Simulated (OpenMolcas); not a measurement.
## Run report: Cr⁴⁺, multiconfigurational calculation

Cr⁴⁺, among 2 point charges of −2.5 e at 2.3 Å, linear (D∞h), whose field is part of the energies. Computed at this level: state-averaged CASSCF, active space 2 electrons in the shell 3d, basis ANO-RCC-VTZP, DKH2 scalar Hamiltonian, spin-orbit coupling by RASSI with atomic mean-field integrals (OpenMolcas).

### The input
```
&GATEWAY
Coord
1

Cr 0.0 0.0 0.0
Basis=ANO-RCC-VTZP
Group=XYZ
NoMove
AngMom=0.0 0.0 0.0
AMFI
XField
1 Angstrom 0
0.000000 0.000000 2.300000 -2.500000
&SEWARD
&RASSCF
FileOrb=start.orb
Symmetry=1
Spin=3
nActEl=2 0 0
Inactive=3 6
Ras2=5 0
CIRoot=10 10 1
SDav=10
CIMx=300
Iter=120 100
PrWF=0.3
OrbListing=Nothing
MaxOrb=0
>>> COPY $Project.JobIph JOB001
&RASSCF
FileOrb=start.orb
Symmetry=1
Spin=1
nActEl=2 0 0
Inactive=3 6
Ras2=5 0
CIRoot=15 15 1
SDav=15
CIMx=300
Iter=120 100
PrWF=0.3
OrbListing=Nothing
MaxOrb=0
>>> COPY $Project.JobIph JOB002
&RASSI
NrOfJobIphs=2 10 15
1 2 3 4 5 6 7 8 9 10
1 2 3 4 5 6 7 8 9 10 11 12 13 14 15
IphNames
JOB001
JOB002
EJob
SpinOrbit
DIPRint=1.0
SOCoupling=1000.0
Subsets=2
Property=9
'ANGMOM' 1 'ANGMOM' 2 'ANGMOM' 3 'MLTPL  1' 1 'MLTPL  1' 2 'MLTPL  1' 3
'AMFI' 1 'AMFI' 2 'AMFI' 3
SOProperty=3
'ANGMOM' 1 'ANGMOM' 2 'ANGMOM' 3
```

The file start.orb holds starting orbitals from an earlier step. A driver script formed the levels outside the program, from RASSI's spin-orbit matrix and the active-space energies, averaged over the components of each term or state.

Run as:
```bash
OMP_NUM_THREADS=1 MOLCAS_MEM=1689 MOLCAS_PROJECT=a pymolcas a.inp > a.log  # once for each step of the input, in one work folder
```

### The program's output (extracts)
```
--- SEWARD ---
Basis set label: CR.ANO-RCC...6S5P3D2F1G.

      Electronic valence basis set:
      ------------------
      Associated Effective Charge  24.000000 au
      Associated Actual Charge     24.000000 au
      Nuclear Model: Point charge

      Shell  nPrim  nBasis  Cartesian Spherical Contaminant
         s      21       6        X
         p      15       5        X
         d      10       3                 X
         f       6       2                 X
         g       4       1                 X
                  Relativistic Douglas-Kroll-Hess integrals:
                    - DKH order of Hamiltonian: 2
                    - DKH order of Properties : 0
                  Atomic mean-field integrals
--- RASSCF ---
Wave function specifications:
      -----------------------------

      Number of closed shell electrons          18
      Number of electrons in active shells       2
      Max number of holes in RAS1 space          0
      Max nr of electrons in RAS3 space          0
      Number of inactive orbitals                9
      Number of active orbitals                  5
      Number of secondary orbitals              45
      Spin quantum number                      1.0
      State symmetry                             1
Orbital specifications:
      -----------------------

      Symmetry species                           1   2
                                                ag  au
      Frozen orbitals                            0   0
      Inactive orbitals                          3   6
      Active orbitals                            5   0
      RAS1 orbitals                              0   0
      RAS2 orbitals                              5   0
      RAS3 orbitals                              0   0
      Secondary orbitals                        22  23
      Deleted orbitals                           0   0
      Number of basis functions                 30  29
      Number of CSFs                            10
      Number of root(s) required                10
      Iter CI   SX   CI       RASSCF       Energy    max ROT     max BLB   max BLB  Level Ln srch  Step   QN
          iter iter root      energy       change     param      element    value   shift minimum  type update
 Nr of preliminary CI iterations:   1
      Total energies have been shifted. Add                -1000.00 au
        1   1   10    0   -50.12029078    0.00E+00   2.98E-01*   6  12 2 -6.23E-01*  0.00   0.00    SX    NO
        2   1   11    0   -50.56687654   -4.47E-01* -2.58E-02    5  11 2  1.79E-01*  0.00   0.00    SX    NO
        3   1   10    0   -50.58186473   -1.50E-02* -2.02E-02    6  12 2 -4.29E-02*  0.00   0.00    SX    NO
        4   1   10    0   -50.58330013   -1.44E-03*  1.36E-02    5  11 2  1.73E-02*  0.00   0.00    SX    NO
        5   1   10    0   -50.58350570   -2.06E-04*  6.65E-03    6  12 2 -6.57E-03*  0.00   0.68    QN   YES
        6   1    8    0   -50.58356508   -5.94E-05* -1.16E-03    6  12 2 -4.74E-04*  0.00   1.01    QN   YES
        7   1    8    0   -50.58356537   -2.87E-07*  4.58E-04    4  10 2  2.22E-04*  0.00   0.64    QN   YES
        8   1    6    0   -50.58356549   -1.29E-07* -1.49E-05    5  11 2  1.45E-05   0.00   0.99    QN   YES
        9   1    5    0   -50.58356549   -4.35E-10   4.60E-06    6  12 2 -4.97E-06   0.00   0.74    QN   YES
      Convergence after  9 iterations
       10   1    5    0   -50.58356549   -6.75E-11   4.60E-06    3  10 1  1.86E-07   0.00   0.74    QN   YES
      Natural orbitals and occupation numbers for root  1
      sym 1:   0.500000   0.500000  -0.000000   0.500000   0.500000
      Natural orbitals and occupation numbers for root  2
      sym 1:   0.500000   0.500000   0.000000   0.500000   0.500000
      Natural orbitals and occupation numbers for root  3
      sym 1:   0.531303   0.468697   0.000000   0.468697   0.531303
::    RASSCF root number  1 Total energy:  -1050.62002529
::    RASSCF root number  2 Total energy:  -1050.62002529
::    RASSCF root number  3 Total energy:  -1050.61191776
::    RASSCF root number  4 Total energy:  -1050.60805398
::    RASSCF root number  5 Total energy:  -1050.60805398
::    RASSCF root number  6 Total energy:  -1050.60711671
::    RASSCF root number  7 Total energy:  -1050.60711671
::    RASSCF root number  8 Total energy:  -1050.54317610
::    RASSCF root number  9 Total energy:  -1050.50508456
::    RASSCF root number 10 Total energy:  -1050.50508456
--- RASSCF ---
Wave function specifications:
      -----------------------------

      Number of closed shell electrons          18
      Number of electrons in active shells       2
      Max number of holes in RAS1 space          0
      Max nr of electrons in RAS3 space          0
      Number of inactive orbitals                9
      Number of active orbitals                  5
      Number of secondary orbitals              45
      Spin quantum number                      0.0
      State symmetry                             1
Orbital specifications:
      -----------------------

      Symmetry species                           1   2
                                                ag  au
      Frozen orbitals                            0   0
      Inactive orbitals                          3   6
      Active orbitals                            5   0
      RAS1 orbitals                              0   0
      RAS2 orbitals                              5   0
      RAS3 orbitals                              0   0
      Secondary orbitals                        22  23
      Deleted orbitals                           0   0
      Number of basis functions                 30  29
      Number of CSFs                            15
      Number of root(s) required                15
      Iter CI   SX   CI       RASSCF       Energy    max ROT     max BLB   max BLB  Level Ln srch  Step   QN
          iter iter root      energy       change     param      element    value   shift minimum  type update
 Nr of preliminary CI iterations:   1
      Total energies have been shifted. Add                -1000.00 au
        1   1   10    0   -50.49939986    0.00E+00  -1.39E-02    6  14 1 -8.00E-03*  0.00   0.00    SX    NO
        2   1    9    0   -50.49989072   -4.91E-04*  4.87E-03    6  12 2 -8.06E-03*  0.00   0.00    SX    NO
        3   1    9    0   -50.49994087   -5.01E-05*  2.90E-03    6  12 2  2.64E-03*  0.00   0.00    SX    NO
        4   1    9    0   -50.49995010   -9.23E-06*  1.63E-03    6  12 2 -1.27E-03*  0.00   0.00    SX    NO
        5   1    8    0   -50.49995202   -1.92E-06*  6.07E-04    6  12 2  5.54E-04*  0.00   0.68    QN   YES
        6   1    6    0   -50.49995255   -5.34E-07*  4.11E-05    6   9 1 -1.09E-05   0.00   1.00    QN   YES
        7   1    5    0   -50.49995255   -4.11E-10   1.29E-05    6   9 1  5.01E-06   0.00   0.68    QN   YES
      Convergence after  7 iterations
        8   1    5    0   -50.49995255   -1.22E-10   1.29E-05    3  10 1 -1.70E-07   0.00   0.68    QN   YES
      Natural orbitals and occupation numbers for root  1
      sym 1:   0.166726   0.742392   0.181765   0.166726   0.742392
      Natural orbitals and occupation numbers for root  2
      sym 1:   0.515488   0.515488   0.000000   0.484512   0.484512
      Natural orbitals and occupation numbers for root  3
      sym 1:   0.484512   0.515488  -0.000000   0.515488   0.484512
::    RASSCF root number  1 Total energy:  -1050.55262072
::    RASSCF root number  2 Total energy:  -1050.54488721
::    RASSCF root number  3 Total energy:  -1050.54488721
::    RASSCF root number  4 Total energy:  -1050.53726170
::    RASSCF root number  5 Total energy:  -1050.53726170
::    RASSCF root number  6 Total energy:  -1050.53161199
::    RASSCF root number  7 Total energy:  -1050.53161199
::    RASSCF root number  8 Total energy:  -1050.50867049
::    RASSCF root number  9 Total energy:  -1050.50867049
::    RASSCF root number 10 Total energy:  -1050.48518998
::    RASSCF root number 11 Total energy:  -1050.48518998
::    RASSCF root number 12 Total energy:  -1050.46946835
::    RASSCF root number 13 Total energy:  -1050.46946835
::    RASSCF root number 14 Total energy:  -1050.46452062
::    RASSCF root number 15 Total energy:  -1050.32796750
--- RASSI ---
SPIN-FREE ENERGIES:
  (Shifted by EMIN (a.u.) =      -1050.6200252852)

 SF State       Relative EMIN(au)   Rel lowest level(eV)    D:o, cm**(-1)      L_eff

     1             0.0000000000        0.0000000000              0.0000         3.0
     2             0.0000000000        0.0000000000              0.0000         3.0
     3             0.0081075286        0.2206170931           1779.3969         2.8
     4             0.0119713023        0.3257557304           2627.3972         2.9
     5             0.0119713023        0.3257557304           2627.3972         2.9
     6             0.0129085729        0.3512601629           2833.1043         3.0
     7             0.0129085729        0.3512601629           2833.1043         3.0
    11             0.0674045699        1.8341717873          14793.5931         2.1
    12             0.0751380707        2.0446110637          16490.9004         2.1
    13             0.0751380707        2.0446110637          16490.9004         2.1
     8             0.0768491824        2.0911727842          16866.4460         1.4
    14             0.0827635885        2.2521119737          18164.5081         4.0
    15             0.0827635885        2.2521119737          18164.5081         4.0
    16             0.0884132980        2.4058483999          19404.4760         2.1
    17             0.0884132980        2.4058483999          19404.4760         2.1
    18             0.1113547931        3.0301182854          24439.5522         4.0
    19             0.1113547931        3.0301182854          24439.5522         4.0
     9             0.1149407205        3.1276963398          25226.5723         1.1
    10             0.1149407205        3.1276963398          25226.5723         1.1
    20             0.1348353014        3.6690554666          29592.9281         3.9
    21             0.1348353014        3.6690554666          29592.9281         3.9
    22             0.1505569354        4.0968629198          33043.4279         3.9
    23             0.1505569354        4.0968629198          33043.4279         3.9
    24             0.1555046603        4.2314973757          34129.3280         3.9
    25             0.2920577847        7.9472971852          64099.2746         0.2
     Dipole printing threshold changed to   1.00000000E+00
Eigenvalues of complex Hamiltonian:
   -----------------------------------
  (Shifted by EMIN (a.u.) =      -1050.6200252852)

 SO State       Relative EMIN(au)   Rel lowest level(eV)    D:o, cm**(-1)     J-value

     1            -0.0023626243        0.0000000000              0.0000         1.4
     2            -0.0023626243        0.0000000000              0.0000         1.4
     3            -0.0001201926        0.0610196738            492.1569         1.7
     4            -0.0001201926        0.0610196738            492.1569         1.7
     5             0.0021791215        0.1235871992            996.7980         1.6
     6             0.0021791215        0.1235871992            996.7980         1.6
     7             0.0066707279        0.2458100370           1982.5917         2.2
     8             0.0073380869        0.2639697987           2129.0600         2.4
     9             0.0073380869        0.2639697987           2129.0600         2.4
    10             0.0104100577        0.3475623836           2803.2797         2.4
    11             0.0104100577        0.3475623836           2803.2797         2.4
    12             0.0112085197        0.3692896408           2978.5218         2.2
    13             0.0112085197        0.3692896408           2978.5218         2.2
    14             0.0112531142        0.3705031184           2988.3092         2.9
    15             0.0125597934        0.4060596719           3275.0921         3.7
    16             0.0136782966        0.4364956950           3520.5752         3.7
    17             0.0136782966        0.4364956950           3520.5752         3.7
    18             0.0144647824        0.4578970624           3693.1889         2.6
    19             0.0144647824        0.4578970624           3693.1889         2.6
    20             0.0144709227        0.4580641497           3694.5365         3.4
    21             0.0144709227        0.4580641497           3694.5365         3.4
    22             0.0673264622        1.8963366489          15294.9866         2.1
    23             0.0742436279        2.0845623177          16813.1290         1.8
    24             0.0742436279        2.0845623177          16813.1290         1.8
    25             0.0769605449        2.1584933952          17409.4233         1.8
    26             0.0777752838        2.1806635714          17588.2378         1.7
    27             0.0777752838        2.1806635714          17588.2378         1.7
    28             0.0827901110        2.3171239698          18688.8652         1.6
    29             0.0827901110        2.3171239698          18688.8652         1.6
    30             0.0883066912        2.4672377651          19899.6146         1.1
    31             0.0883066912        2.4672377651          19899.6146         1.1
    32             0.1113765856        3.0950015712          24962.8712         2.9
    33             0.1113765856        3.0950015712          24962.8712         2.9
    34             0.1142010993        3.1718605041          25582.7803         1.1
    35             0.1142063423        3.1720031755          25583.9310         1.2
    36             0.1149863509        3.1932282905          25755.1231         1.4
    37             0.1149863509        3.1932282905          25755.1231         1.4
    38             0.1158261661        3.2160808266          25939.4412         1.1
    39             0.1158261661        3.2160808266          25939.4412         1.1
    40             0.1348716849        3.7343357926          30119.4494         3.5
    41             0.1348716849        3.7343357926          30119.4494         3.5
Weights of the five most important spin-orbit-free states for each spin-orbit state.

 SO State  Total energy (au)           Spin-free states, spin, and weights
 -------------------------------------------------------------------------------------------------------
    1        -0.002363       2 1.0  0.4959    1 1.0  0.4959    6 1.0  0.0069    7 1.0  0.0008   17 0.0  0.0004
    2        -0.002363       1 1.0  0.4959    2 1.0  0.4959    7 1.0  0.0069    6 1.0  0.0008   16 0.0  0.0004
    3        -0.000120       2 1.0  0.8918    1 1.0  0.1003    7 1.0  0.0040    6 1.0  0.0040   18 0.0  0.0000
    4        -0.000120       1 1.0  0.8918    2 1.0  0.1003    7 1.0  0.0040    6 1.0  0.0040   19 0.0  0.0000
    5         0.002179       2 1.0  0.4998    1 1.0  0.4998   15 0.0  0.0002   14 0.0  0.0002   16 0.0  0.0000
    6         0.002179       2 1.0  0.4998    1 1.0  0.4998   14 0.0  0.0002   15 0.0  0.0002   16 0.0  0.0000
    7         0.006671       3 1.0  0.7691    5 1.0  0.1146    4 1.0  0.1146   11 0.0  0.0018    8 1.0  0.0000
    8         0.007338       3 1.0  0.8126    4 1.0  0.0838    5 1.0  0.0758    7 1.0  0.0137    6 1.0  0.0137
    9         0.007338       3 1.0  0.8126    5 1.0  0.0838    4 1.0  0.0758    7 1.0  0.0137    6 1.0  0.0137
   10         0.010410       7 1.0  0.3195    6 1.0  0.3195    3 1.0  0.1298    5 1.0  0.1236    4 1.0  0.1066
   11         0.010410       7 1.0  0.3195    6 1.0  0.3195    3 1.0  0.1298    4 1.0  0.1236    5 1.0  0.1066
   12         0.011209       5 1.0  0.2743    4 1.0  0.2743    7 1.0  0.2438    6 1.0  0.2032    1 1.0  0.0022
```

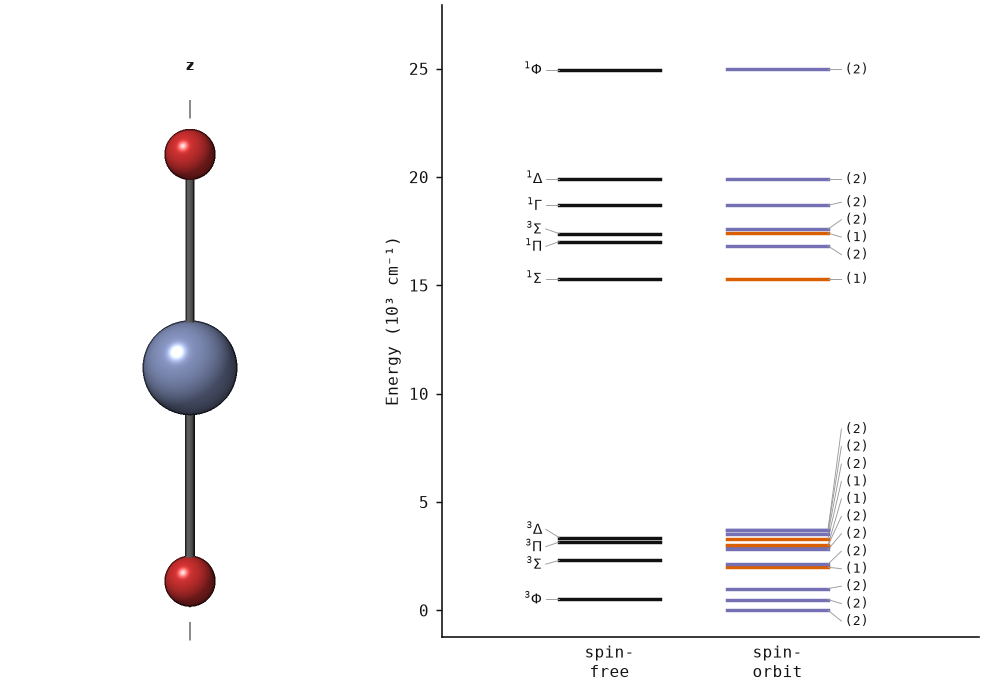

Cr⁴⁺ (3d²) among 2 point charges of −2.5 e at 2.3 Å, arranged as: linear (D∞h), with its levels. Labels give the representation in O, Td, D4 or D3 as the site allows (double group for half-integer spin) where it could be assigned and, in brackets, the degeneracy; spin-free states, where drawn, share the zero of the spin-orbit levels. The ground level is doubly degenerate, 100 % from states of spin multiplicity 3. Its principal g values are 0.00, 0.00 and 2.01, easy-axis. The next level lies at 492 cm⁻¹. The lowest spin-free state is ³Φ, from the free-ion F term; of the same spin there follow at 1,780 cm⁻¹ (³Σ), 2,630 cm⁻¹ (³Π) and 2,830 cm⁻¹ (³Δ) above it.

### Summary

```tsv
quantity	value
outcome	converged
energy of the lowest spin-free term	−1050.62003 hartree
energy of the lowest spin-orbit level	−1050.62239 hartree
largest spread among components of a term	0.0 cm⁻¹
hardware	1 CPU thread, shared host
wall time	5.7 s
```

### Remarks

Without dynamic correlation the splittings between terms come out too large, often by 20 to 50 %. Limits: point charges lack covalency, field too small at true ligand charges.
